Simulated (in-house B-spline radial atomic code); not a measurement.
Ionisation energy of Ga⁺ ([Ar] 3d¹⁰ 4s² → [Ar] 3d¹⁰ 4s). All-electron spherical atom, scalar X2C, exchange-only OEP start, no spin-orbit coupling, Breit or QED terms; computed with a B-spline radial code. Differences of total energies, each species on its own start, beside the G₀W₀ level.

```
Z = 31
electrons = 30.0
configuration = [Ar] 3d10 4s2
hamiltonian = x2c
method = oep
lmax = 9
rms_radius = 3.9973
spin_polarised = False
box_radius = 23.78
intervals = 105
ion_configuration = [Ar] 3d10 4s1
```

Run as:
```bash
python run_gw.py task.json out
```

By method:

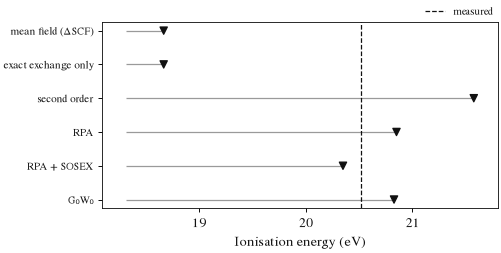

```csv
Method,Ionisation energy (eV)
mean field (ΔSCF),18.67
exact exchange only,18.67
second order,21.57
RPA,20.85
RPA + SOSEX,20.35
G₀W₀,20.83
```

The values run from 18.67 eV (mean field (ΔSCF) and exact exchange only) to 21.57 eV (second order). The measured value is 20.52 eV; nearest to it come RPA + SOSEX (−0.17) and G₀W₀ (+0.31), furthest exact exchange only (−1.85 eV).

Cost: the run behind this took 6.8 s of wall time on one thread of AMD EPYC 9R45 (Zen 5). The host was shared, so the time is rough.
